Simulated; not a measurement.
# Relaxation around an N vacancy in Al₃GaN₄

An N vacancy in Al₃GaN₄, a crystal with space group Pm: neutral, in a supercell of 95 atoms whose total spin moment was set to 1 μB. The atoms were relaxed with PBEsol.

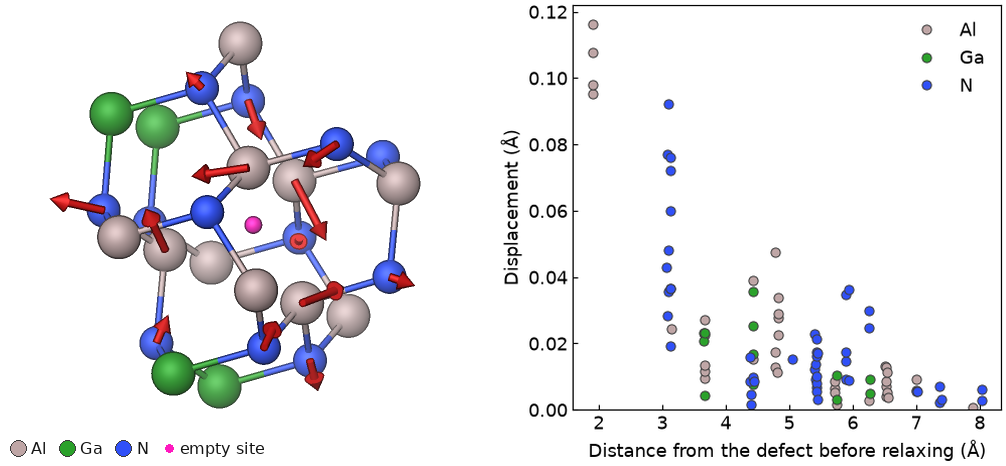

Left: the surroundings of the defect before relaxing, with arrows 13 times as long as the displacements. Right: how far each atom moves.

The nearest neighbours of the empty site are four Al. Their distance from it shrinks from 1.90 to 1.88 Å on average. Most of their motion is sideways. The largest displacement is 0.12 Å; beyond 4.7 Å, half the shortest distance between a defect and its periodic image, no atom moves by more than 0.05 Å.

Run time: 4 min on 4 threads of Arm Neoverse V1, shared host (relaxation of atoms, PBEsol, spin-polarised, Al36Ga12N47, 95 atoms, k-mesh 1×1×1, cutoff 420 eV).
